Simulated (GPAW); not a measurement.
System: HgI₂, space group Cmc2_1 (No. 36).

Starting cell:
```cif
data_structure
_symmetry_space_group_name_H-M 'P 1'
_symmetry_Int_Tables_number 1
_cell_length_a 4.3957
_cell_length_b 4.3957
_cell_length_c 13.9430
_cell_angle_alpha 90.000
_cell_angle_beta 90.000
_cell_angle_gamma 114.846
_cell_volume 244.48
loop_
_atom_site_label
_atom_site_type_symbol
_atom_site_fract_x
_atom_site_fract_y
_atom_site_fract_z
_atom_site_occupancy
Hg1 Hg 0.34140 0.65860 0.50390 1
Hg2 Hg 0.65860 0.34140 0.00390 1
I1 I 0.59310 0.40690 0.37110 1
I2 I 0.40690 0.59310 0.87110 1
I3 I 0.08940 0.91060 0.63680 1
I4 I 0.91060 0.08940 0.13680 1
```

How it was computed, with GPAW 26.7.0: PAW DFT in plane waves, on a grid or in atomic orbitals, no spin polarisation; energies at scaled volumes of the given cell, shape and fractions fixed, counted from the fit's minimum, third-order Birch-Murnaghan fit. Level: LDA.

k mesh 5×5×2; occupations Fermi–Dirac; smearing width 0.05 eV; potentials GPAW PAW data sets (gpaw data 1.2.1); wave cutoff 600 eV; program settings basis pw.

Describe the result: the energy and pressure against volume. The volume takes the values 38.30, 39.12, 39.93, 40.75, 41.56, 42.38, 43.19 Å³/atom.

A third-order Birch–Murnaghan fit gives V0 = 39.23 Å³/atom, B0 = 32.9 GPa and B′ = 5.3. The energy is 2.37 meV/atom at volume 38.30 Å³/atom and 33.59 meV/atom at 43.19 Å³/atom; the lowest computed point is at volume 39.12 Å³/atom (0.04 meV/atom), in a single well. The pressure falls from 0.82 GPa at volume 38.30 Å³/atom to −2.47 GPa at 43.19 Å³/atom, and changes sign near 39.22 Å³/atom.

```csv
volume (Å³/atom),energy (meV/atom),pressure (GPa)
38.30,2.37,0.82
39.12,0.04,0.08
39.93,1.24,-0.57
40.75,5.56,-1.15
41.56,12.61,-1.65
42.38,22.05,-2.09
43.19,33.59,-2.47
```

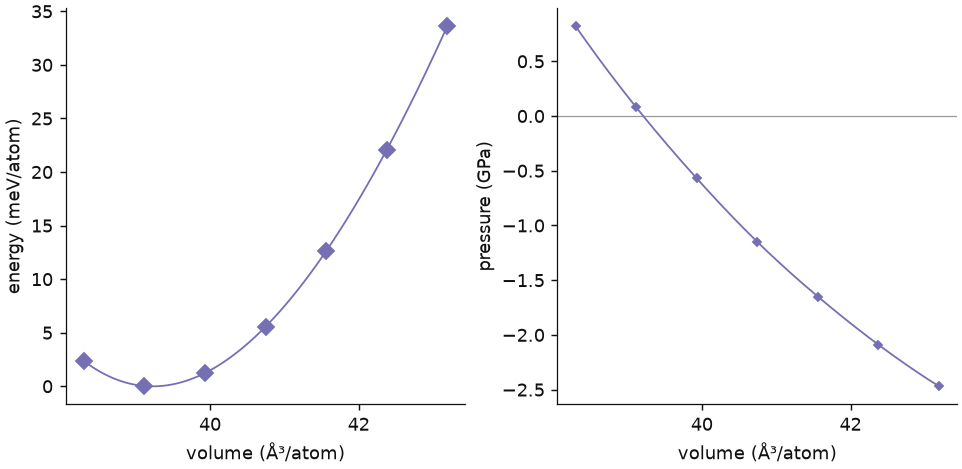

Limits of the calculation: spin-orbit coupling left out, heavy elements; shape and atomic fractions are frozen while scaling, which makes layered, chain and framework solids too stiff.

Run time: the LDA equation of state behind this (6 atoms in its input) needed 8.7 min on one thread of AMD EPYC 7R43 (Zen 3). The host was shared, so the time is rough.
